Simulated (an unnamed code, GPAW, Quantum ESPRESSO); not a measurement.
# Simulated XPS, UPS and emission spectra of Mg, part 2 of 7

What would valence photoemission of Mg look like, and what sets its shape?

unnamed code, Quantum ESPRESSO 7.5 and GPAW 26.7.0; DFT, PBE, plane-wave PAW, default files, scalar-relativistic (the session's first sound run).

So far. Step 2 (The base run): At the Fermi level the DOS is 1.60 states/eV a cell.

### Step 3. With PBEsol

This step: DFT, PBEsol, plane-wave PAW, default files, scalar-relativistic (unnamed code).

The run is repeated with PBEsol on the same cell, to see how much the levels hang on the functional.

Input file input.yaml:

```yaml
crystal:
  lattice:
    - [3.1768261656, 0.0, 0.0]
    - [-1.5884130828, 2.7512121628, 0.0]
    - [0.0, 0.0, 10.31886201]
  atoms:
    - { symbol: Mg, position: [0.6666666667, 0.3333333333, 0.75] }
    - { symbol: Mg, position: [0.0, 0.0, 0.5] }
    - { symbol: Mg, position: [0.3333333333, 0.6666666667, 0.25] }
    - { symbol: Mg, position: [0.0, 0.0, 0.0] }
kpoints:
  mp_grid: { grid: [12, 12, 4] }
  band_path:
    path:
      - [[0.0, 0.0, 0.0], [0.5, 0.0, 0.0], [0.333333, 0.333333, 0.0], [0.0, 0.0, 0.0], [0.0, 0.0, 0.5], [0.5, 0.0, 0.5], [0.333333, 0.333333, 0.5], [0.0, 0.0, 0.5]]
      - [[0.5, 0.0, 0.5], [0.5, 0.0, 0.0]]
      - [[0.333333, 0.333333, 0.5], [0.333333, 0.333333, 0.0]]
    npoints: 10
scf:
  occupations: { method: fermi_dirac, width: 0.05 }
  n_extra_bands: 12
hamiltonian:
  xc: pbesol
  pseudopotentials: { kind: paw }
output:
  forces: true
  stress: true
  dos:
    projected: true
    de: 0.05
    e_range: [-28, 12]
    nscf_kmesh: { grid: [24, 24, 6] }
  fatbands: true
```

On the command line:

```
$ dft run input.yaml --threads 4 --pin off --max-ram 8192MiB --backend cpu --events-out ev --progress --plain --runs-dir out
```

Numbers of over 12 decimals in the logs are rounded to 6 here.

The log of the run:

```text
[...]
Crystal: 4 atoms, lattice volume = 90.188 Å³
Basis set: ecut = 420 eV, 1775 PW (Γ), exchange–correlation on 48×48×144 points (8 copies of the dense FFT grid, shifted against one another)
Bands: 32, of which v1, the nominal top of the filled ones, is band 20 counted from 1 (19 counted from 0)
Symmetry: 24 space group operations
[...]
k-points: 57 of 576
[...]
SCF iter   1: F=—  HF=-7648.181637 eV  |F-HF|=—  |Δ(HF+E_count)|=         —  Δρ=2.11e-3  dr2=2.10e-3  ethr=1.77e-3  ⟨swp⟩=6.7  Hψ=8706  notcnv=0  defer=75
[...]
SCF iter   6: F=-7648.178978 eV  HF=-7648.178978 eV  |F-HF|=1.55e-8  |Δ(HF+E_count)|=   1.16e-7  Δρ=4.55e-6  dr2=1.20e-8  ethr=2.50e-10  ⟨swp⟩=9.7  Hψ=8428  notcnv=0
SCF 1 converged in 6 iterations: F = -7648.178978 eV  dr2 = 1.20e-8
[...]
NSCF: frozen V_eff on 93 k-points
[...]
SCF converged after 6 iterations
Free energy (F): -7648.178978 eV
[...]
Internal energy: -7648.162580 eV  (E = F + TS)
E sigma→0 (E₀):  -7648.170779 eV
Entropy (-TS):   -0.016399 eV (-4.100 meV/atom)
Fermi energy:    5.695395 eV
[...]
--- Stress (GPa, compression-positive) ---
        0.232176      -0.000000       0.000000
        0.000000       0.232176       0.000000
        0.000000       0.000000      -0.395052
  P = ⅓ Tr σ = 0.0231 GPa (0.231 kbar)
--- Band table (eV; the first three rows and the last of 57) ---
  k-point 0: bands = [... 16 lower, -1.2523, 0.1576, 0.1578, 4.0425, 4.5110, 10.8229, 10.8322, 16.8224, ... 8 higher]
  k-point 1: bands = [... 16 lower, -1.1635, -0.4562, 0.9404, 2.9883, 5.7177, 8.9837, 12.7928, 16.8463, ... 8 higher]
  k-point 2: bands = [... 16 lower, -0.8975, -0.8975, 1.8870, 1.8870, 7.2762, 7.2762, 14.8440, 14.8440, ... 8 higher]
  k-point 56: bands = [... 16 lower, 5.3516, 5.3516, 5.4579, 5.4579, 5.5777, 5.5777, 7.7192, 7.7192, ... 8 higher]
```

Wall time 6.9 s (4 threads of Arm Neoverse V2, shared host); peak memory 0.54 GiB; 27 s of CPU time.

Numbers from this step:

| Item | Value |
| --- | --- |
| free energy | -7648.1790 eV |
| energy at zero smearing | -7648.1708 eV |
| smearing term TS | 0.01640 eV |
| Fermi energy | 5.695 eV |
| pressure | 0.02310 GPa |
| share of occupied states in no projected shell | 0.2705 of the occupied states in the window |
| DOS at the Fermi level | 1.603 states/eV/cell |

Electronic bands along the path, in eV, zero at the Fermi level; # counts the bands kept:

```tsv
point	#1	#2	#3	#4	#5	#6	#7	#8
Γ	-7.01	-5.60	-5.60	-1.72	-1.25	5.06	5.07	11.06
M	-2.17	-2.15	-1.10	-1.07	-0.52	-0.48	2.77	2.94
K	-0.63	-0.63	-0.59	0.20	0.41	0.41	1.05	1.05
Γ	-7.01	-5.60	-5.60	-1.72	-1.25	5.06	5.07	11.06
A	-6.66	-6.66	-3.87	-3.87	1.52	1.52	9.08	9.08
L	-1.89	-1.89	-1.77	-1.77	0.68	0.68	1.14	1.14
H	-0.41	-0.41	-0.30	-0.30	-0.18	-0.18	1.96	1.96
A	-6.66	-6.66	-3.87	-3.87	1.52	1.52	9.08	9.08
jump to L	-1.89	-1.89	-1.77	-1.77	0.68	0.68	1.14	1.14
M	-2.17	-2.15	-1.10	-1.07	-0.52	-0.48	2.77	2.94
jump to H	-0.41	-0.41	-0.30	-0.30	-0.18	-0.18	1.96	1.96
K	-0.63	-0.63	-0.59	0.20	0.41	0.41	1.05	1.05
```

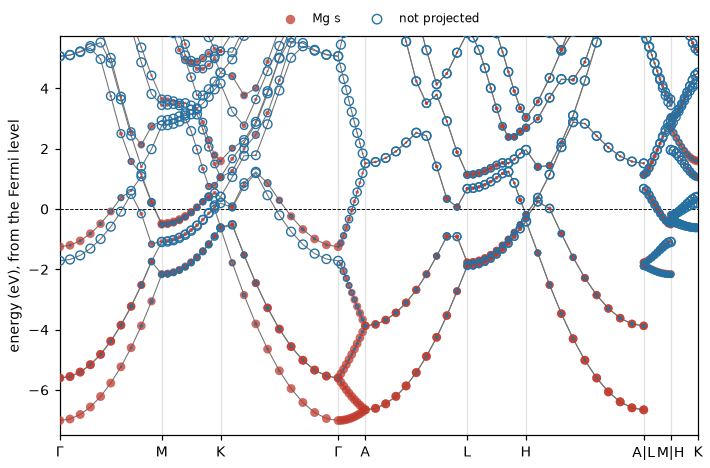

Electronic bands along the path; dots are coloured as in the legend, and their area grows with the weight.

Side by side:

```tsv
quantity	this run	base run	difference
DOS at the Fermi level (states/eV/cell)	1.603	1.6024	6.0e-4
```

Of the bands kept, 4 cross the Fermi level on this path.

### Step 4. The same cell in Quantum ESPRESSO

This step: DFT, PBE, plane waves, ultrasoft GBRV pseudopotentials, scalar-relativistic (Quantum ESPRESSO 7.5).

The main run's cell is run in Quantum ESPRESSO, with other potentials, to see which digits hang on the program.

Input file scf.in:

```
&control
  calculation = 'scf'
  prefix = 'pes'
  outdir = './tmp'
  pseudo_dir = './pp'
  tprnfor = .true.
  tstress = .true.
/
&system
  ibrav = 0
  nat = 4
  ntyp = 1
  ecutwfc = 40.0
  ecutrho = 200.0
  occupations = 'smearing'
  nbnd = 32
  smearing = 'fd'
  degauss = 0.00367
/
&electrons
  conv_thr = 4e-09
  mixing_beta = 0.5
  electron_maxstep = 120
/
ATOMIC_SPECIES
Mg 24.3050 mg_pbe_v1.4.uspp.F.UPF
CELL_PARAMETERS angstrom
 3.176826166 0.000000000 0.000000000
 -1.588413083 2.751212163 0.000000000
 0.000000000 0.000000000 10.318862010
ATOMIC_POSITIONS crystal
Mg 0.666666667 0.333333333 0.750000000
Mg 0.000000000 0.000000000 0.500000000
Mg 0.333333333 0.666666667 0.250000000
Mg 0.000000000 0.000000000 0.000000000
K_POINTS automatic
12 12 4 0 0 0
```

On the command line:

```
$ OMP_NUM_THREADS=1 mpirun -n 4 pw.x -nk 4 -in scf.in > scf.out
```

The log of the run:

```text
Program PWSCF v.7.5 starts

     This program is part of the open-source Quantum ESPRESSO suite
     for quantum simulation of materials; please cite
         "P. Giannozzi et al., J. Phys.:Condens. Matter 21 395502 (2009);
         "P. Giannozzi et al., J. Phys.:Condens. Matter 29 465901 (2017);
         "P. Giannozzi et al., J. Chem. Phys. 152 154105 (2020);
          URL
     in publications or presentations arising from this work. More details at

     Parallel version (MPI & OpenMP), running on       4 processor cores
     Number of MPI processes:                 4
     Threads/MPI process:                     1

     MPI processes distributed on     1 nodes
     81869 MiB available memory on the printing compute node when the environment starts

     Current dimensions of program PWSCF are:
     Max number of different atomic species (ntypx) = 10
     Max number of k-points (npk) =  40000
     Max angular momentum in pseudopotentials (lmaxx) =  4
     Message from routine setup:
     using ibrav=0 with symmetry is DISCOURAGED, use correct ibrav instead

     K-points division:     npool     =       4
     Subspace diagonalization in iterative solution of the eigenvalue problem:
     a serial algorithm will be used

     G-vector sticks info
     --------------------
     sticks:   dense  smooth     PW     G-vecs:    dense   smooth      PW
     Sum         499     397    121                29133    20743    3607

     Using Slab Decomposition

     bravais-lattice index     =            0
     lattice parameter (alat)  =       6.0033  a.u.
     unit-cell volume          =     608.6196 (a.u.)^3
     number of atoms/cell      =            4
     number of atomic types    =            1
     number of electrons       =        40.00
     number of Kohn-Sham states=           32
     kinetic-energy cutoff     =      40.0000  Ry
     charge density cutoff     =     200.0000  Ry
     scf convergence threshold =      4.0E-09
     mixing beta               =       0.5000
     number of iterations used =            8  plain     mixing
     Exchange-correlation=  SLA  PW   PBX  PBC
                           (   1   4   3   4   0   0   0)

     celldm(1)=   6.003331  celldm(2)=   0.000000  celldm(3)=   0.000000
     celldm(4)=   0.000000  celldm(5)=   0.000000  celldm(6)=   0.000000

     crystal axes: (cart. coord. in units of alat)
               a(1) = (   1.000000   0.000000   0.000000 )
               a(2) = (  -0.500000   0.866025   0.000000 )
               a(3) = (   0.000000   0.000000   3.248167 )

     reciprocal axes: (cart. coord. in units 2 pi/alat)
               b(1) = (  1.000000  0.577350 -0.000000 )
               b(2) = (  0.000000  1.154701  0.000000 )
               b(3) = (  0.000000 -0.000000  0.307866 )

     PseudoPot. # 1 for Mg read from file:
     ./pp/mg_pbe_v1.4.uspp.F.UPF
     Pseudo is Ultrasoft, Zval = 10.0
     Generated by new atomic code, or converted to UPF format
     Using radial grid of  821 points,  7 beta functions with:
                l(1) =   0
                l(2) =   0
                l(3) =   0
                l(4) =   1
                l(5) =   1
                l(6) =   2
                l(7) =   2
     Q(r) pseudized with  8 coefficients,  rinner =    1.200   1.200   1.200
                                                       1.200   1.200

     atomic species   valence    mass     pseudopotential
     Mg               10.00    24.30500     Mg( 1.00)

     24 Sym. Ops., with inversion, found (12 have fractional translation)

   Cartesian axes

     site n.     atom                  positions (alat units)
         1        Mg     tau(   1) = (   0.5000000   0.2886751   2.4361253  )
         2        Mg     tau(   2) = (   0.0000000   0.0000000   1.6240835  )
         3        Mg     tau(   3) = (  -0.0000000   0.5773503   0.8120418  )
         4        Mg     tau(   4) = (   0.0000000   0.0000000   0.0000000  )

     number of k points=    57  Fermi-Dirac smearing, width (Ry)=  0.0037
                       cart. coord. in units 2pi/alat
        k(    1) = (   0.0000000   0.0000000   0.0000000), wk =   0.0034722
        k(    2) = (   0.0000000   0.0000000   0.0769665), wk =   0.0069444
        k(    3) = (   0.0000000   0.0000000  -0.1539330), wk =   0.0034722
        k(    4) = (   0.0000000   0.0962250   0.0000000), wk =   0.0208333
        k(    5) = (   0.0000000   0.0962250   0.0769665), wk =   0.0416667
        k(    6) = (   0.0000000   0.0962250  -0.1539330), wk =   0.0208333
        k(    7) = (   0.0000000   0.1924501   0.0000000), wk =   0.0208333
        k(    8) = (   0.0000000   0.1924501   0.0769665), wk =   0.0416667
        k(    9) = (   0.0000000   0.1924501  -0.1539330), wk =   0.0208333
        k(   10) = (   0.0000000   0.2886751   0.0000000), wk =   0.0208333
        k(   11) = (   0.0000000   0.2886751   0.0769665), wk =   0.0416667
        k(   12) = (   0.0000000   0.2886751  -0.1539330), wk =   0.0208333
        k(   13) = (   0.0000000   0.3849002   0.0000000), wk =   0.0208333
        k(   14) = (   0.0000000   0.3849002   0.0769665), wk =   0.0416667
        k(   15) = (   0.0000000   0.3849002  -0.1539330), wk =   0.0208333
        k(   16) = (   0.0000000   0.4811252   0.0000000), wk =   0.0208333
[...]
k(   50) = (   0.2500000   0.4330127   0.0769665), wk =   0.0416667
        k(   51) = (   0.2500000   0.4330127  -0.1539330), wk =   0.0208333
        k(   52) = (   0.2500000   0.5292377   0.0000000), wk =   0.0416667
        k(   53) = (   0.2500000   0.5292377   0.0769665), wk =   0.0833333
        k(   54) = (   0.2500000   0.5292377  -0.1539330), wk =   0.0416667
        k(   55) = (   0.3333333   0.5773503   0.0000000), wk =   0.0069444
        k(   56) = (   0.3333333   0.5773503   0.0769665), wk =   0.0138889
        k(   57) = (   0.3333333   0.5773503  -0.1539330), wk =   0.0069444

     Dense  grid:    29133 G-vectors     FFT dimensions: (  27,  27,  90)

     Smooth grid:    20743 G-vectors     FFT dimensions: (  25,  25,  80)

     Initial potential from superposition of free atoms

     starting charge      38.7991, renormalised to      40.0000
     Starting wfcs are   20 randomized atomic wfcs +   12 random wfcs

     Self-consistent Calculation

     iteration #  1     ecut=    40.00 Ry     beta= 0.50
     Davidson diagonalization with overlap
[...]
Davidson diagonalization with overlap
     ethr =  2.85E-09,  avg # of iterations =  2.0

     total energy              =    -501.29307098 Ry
     estimated scf accuracy    <       0.00000004 Ry

     iteration #  7     ecut=    40.00 Ry     beta= 0.50
     Davidson diagonalization with overlap
     ethr =  1.07E-10,  avg # of iterations =  2.0

     End of self-consistent calculation

          k = 0.0000 0.0000 0.0000 (  2559 PWs)   bands (ev):

   -70.4297 -70.4292 -70.4242 -70.4237 -37.2168 -37.2022 -37.1964 -37.1872
   -37.1872 -37.1860 -37.1860 -37.1816 -37.1813 -37.1813 -37.1801 -37.1801
    -1.4549  -0.0446  -0.0443   3.8444   4.3097  10.6276  10.6367  16.6288
    16.6288  16.7127  16.7127  17.3926  17.3926  17.4228  17.4229  17.7701

          k = 0.0000 0.0000 0.0770 (  2565 PWs)   bands (ev):

   -70.4296 -70.4293 -70.4241 -70.4238 -37.2155 -37.2065 -37.1920 -37.1870
   -37.1870 -37.1862 -37.1862 -37.1829 -37.1811 -37.1811 -37.1803 -37.1803
    -1.3660  -0.6586   0.7386   2.7880   5.5188   8.7872  12.5983  16.6504
    16.6887  16.6887  16.7633  16.7633  17.2232  17.2232  17.2625  17.2625

          k = 0.0000 0.0000-0.1539 (  2560 PWs)   bands (ev):

   -70.4295 -70.4295 -70.4240 -70.4240 -37.2119 -37.2119 -37.1867 -37.1867
   -37.1867 -37.1867 -37.1866 -37.1866 -37.1806 -37.1806 -37.1806 -37.1806
    -1.1000  -1.1000   1.6858   1.6858   7.0785   7.0785  14.6499  14.6499
    16.8181  16.8181  16.8181  16.8181  17.0679  17.0679  17.0679  17.0679

          k = 0.0000 0.0962 0.0000 (  2573 PWs)   bands (ev):

   -70.4295 -70.4291 -70.4241 -70.4236 -37.2161 -37.2023 -37.1968 -37.1888
   -37.1877 -37.1871 -37.1864 -37.1827 -37.1819 -37.1818 -37.1817 -37.1805
    -1.3160   0.0919   0.0922   3.9702   4.4443  10.7298  10.7460  14.3859
    15.4164  15.4182  15.4979  16.3891  16.5499  16.5595  17.5757  17.9556

          k = 0.0000 0.0962 0.0770 (  2577 PWs)   bands (ev):

[...]
k = 0.0000 0.0962-0.1539 (  2562 PWs)   bands (ev):

[...]
k = 0.0000 0.1925 0.0000 (  2589 PWs)   bands (ev):

[...]
k = 0.0000 0.1925 0.0770 (  2585 PWs)   bands (ev):

[...]
k = 0.0000 0.1925-0.1539 (  2598 PWs)   bands (ev):

[...]
k = 0.0000 0.2887 0.0000 (  2592 PWs)   bands (ev):

[...]
k = 0.0000 0.2887 0.0770 (  2590 PWs)   bands (ev):

[...]
k = 0.0000 0.2887-0.1539 (  2574 PWs)   bands (ev):

[...]
k = 0.0000 0.3849 0.0000 (  2588 PWs)   bands (ev):

[...]
k = 0.0000 0.3849 0.0770 (  2594 PWs)   bands (ev):

[...]
k = 0.0000 0.3849-0.1539 (  2586 PWs)   bands (ev):

[...]
k = 0.0000 0.4811 0.0000 (  2596 PWs)   bands (ev):

[...]
k = 0.0000 0.4811 0.0770 (  2599 PWs)   bands (ev):

[...]
k = 0.0000 0.4811-0.1539 (  2606 PWs)   bands (ev):

[...]
k = 0.0000-0.5774 0.0000 (  2600 PWs)   bands (ev):

[...]
k = 0.0000-0.5774 0.0770 (  2602 PWs)   bands (ev):

[...]
k = 0.0000-0.5774-0.1539 (  2608 PWs)   bands (ev):

[...]
k = 0.0833 0.1443 0.0000 (  2592 PWs)   bands (ev):

[...]
k = 0.0833 0.1443 0.0770 (  2577 PWs)   bands (ev):

[...]
k = 0.0833 0.1443-0.1539 (  2574 PWs)   bands (ev):

[...]
k = 0.0833 0.2406 0.0000 (  2591 PWs)   bands (ev):

[...]
k = 0.0833 0.2406 0.0770 (  2591 PWs)   bands (ev):

[...]
k = 0.0833 0.2406-0.1539 (  2592 PWs)   bands (ev):

[...]
k = 0.0833 0.3368-0.1539 (  2590 PWs)   bands (ev):

[...]
k = 0.0833 0.4330-0.1539 (  2602 PWs)   bands (ev):

[...]
k = 0.0833 0.5292-0.1539 (  2608 PWs)   bands (ev):

[...]
k = 0.1667 0.2887-0.1539 (  2584 PWs)   bands (ev):

[...]
k = 0.1667 0.3849-0.1539 (  2604 PWs)   bands (ev):

[...]
k = 0.1667 0.4811-0.1539 (  2612 PWs)   bands (ev):

[...]
k = 0.1667 0.5774 0.0000 (  2624 PWs)   bands (ev):

[...]
k = 0.1667 0.5774 0.0770 (  2614 PWs)   bands (ev):

[...]
k = 0.1667 0.5774-0.1539 (  2612 PWs)   bands (ev):

[...]
k = 0.2500 0.4330 0.0000 (  2608 PWs)   bands (ev):

[...]
k = 0.2500 0.4330 0.0770 (  2607 PWs)   bands (ev):

[...]
k = 0.2500 0.4330-0.1539 (  2624 PWs)   bands (ev):

[...]
k = 0.2500 0.5292 0.0000 (  2626 PWs)   bands (ev):

[...]
k = 0.2500 0.5292 0.0770 (  2624 PWs)   bands (ev):

[...]
k = 0.2500 0.5292-0.1539 (  2628 PWs)   bands (ev):

[...]
k = 0.3333 0.5774 0.0000 (  2622 PWs)   bands (ev):

[...]
k = 0.3333 0.5774 0.0770 (  2634 PWs)   bands (ev):

   -70.4269 -70.4269 -70.4219 -70.4219 -37.2090 -37.2072 -37.2072 -37.2050
   -37.2038 -37.2038 -37.1980 -37.1980 -37.1916 -37.1916 -37.1916 -37.1877
     5.0098   5.0098   5.0413   5.5623   5.6602   5.6602   7.0531   7.0531
     7.5012   9.1550   9.2397   9.2397  11.8279  11.8279  12.3725  15.1680

          k = 0.3333 0.5774-0.1539 (  2628 PWs)   bands (ev):

   -70.4269 -70.4269 -70.4219 -70.4219 -37.2077 -37.2077 -37.2072 -37.2072
   -37.2024 -37.2024 -37.1991 -37.1991 -37.1914 -37.1914 -37.1894 -37.1894
     5.1555   5.1555   5.2562   5.2562   5.3786   5.3786   7.5239   7.5239
     8.2572   8.2572   8.6016   8.6016  12.9080  12.9080  13.7436  13.7436

     the Fermi energy is     5.4965 ev

!    total energy              =    -501.29307099 Ry
     estimated scf accuracy    <          1.4E-09 Ry
     smearing contrib. (-TS)   =      -0.00120124 Ry
     internal energy E=F+TS    =    -501.29186975 Ry

     The total energy is F=E-TS. E is the sum of the following terms:
     one-electron contribution =    -417.10023054 Ry
     hartree contribution      =     199.75317116 Ry
     xc contribution           =     -67.54342431 Ry
     ewald contribution        =    -216.40138606 Ry

     convergence has been achieved in   7 iterations

     Forces acting on atoms (cartesian axes, Ry/au):

     atom    1 type  1   force =     0.00000000    0.00000000   -0.00000000
     atom    2 type  1   force =     0.00000000    0.00000000    0.00000000
     atom    3 type  1   force =    -0.00000000   -0.00000000    0.00000000
     atom    4 type  1   force =     0.00000000    0.00000000   -0.00000000

     Total force =     0.000000     Total SCF correction =     0.000000

     Computing stress (Cartesian axis) and pressure

          total   stress  (Ry/bohr**3)                   (kbar)     P=        7.01
   0.00006200   0.00000000   0.00000000            9.12        0.00        0.00
   0.00000000   0.00006200  -0.00000000            0.00        9.12       -0.00
   0.00000000  -0.00000000   0.00001888            0.00       -0.00        2.78

     XML data file, charge density, pseudopotentials, collected wavefunctions

     Called by init_run:

     Called by electrons:

     Called by c_bands:

     Called by *egterg:

     Called by h_psi:

     General routines

     Parallel routines

=------------------------------------------------------------------------------=
   JOB DONE.
=------------------------------------------------------------------------------=
```

Numbers from this step:

| Property | Result |
| --- | --- |
| free energy | -6820.4397 eV |
| Fermi energy | 5.496 eV |
| pressure | 0.701 GPa |

The run ends at a pressure of 0.70 GPa.

[end of part 2 of 7]

[Logs are printed without paths, hosts, clocks, repeated set-up lines and the standing remarks that a program may print on its own settings, such as how far it seeks lower states.]

[Hosts, paths, dates, database ids (printed as entryN), source tags and the programs' standing remarks are cut or masked in the printed files.]

[Maps of the electrostatic potential energy from the unnamed code leave out the sawtooth potential of an applied field or a dipole correction, so their vacuum need not be flat; work functions include it.]

[Peak lists hold at most the 14 tallest peaks of each spectrum; further lines can be left out.]
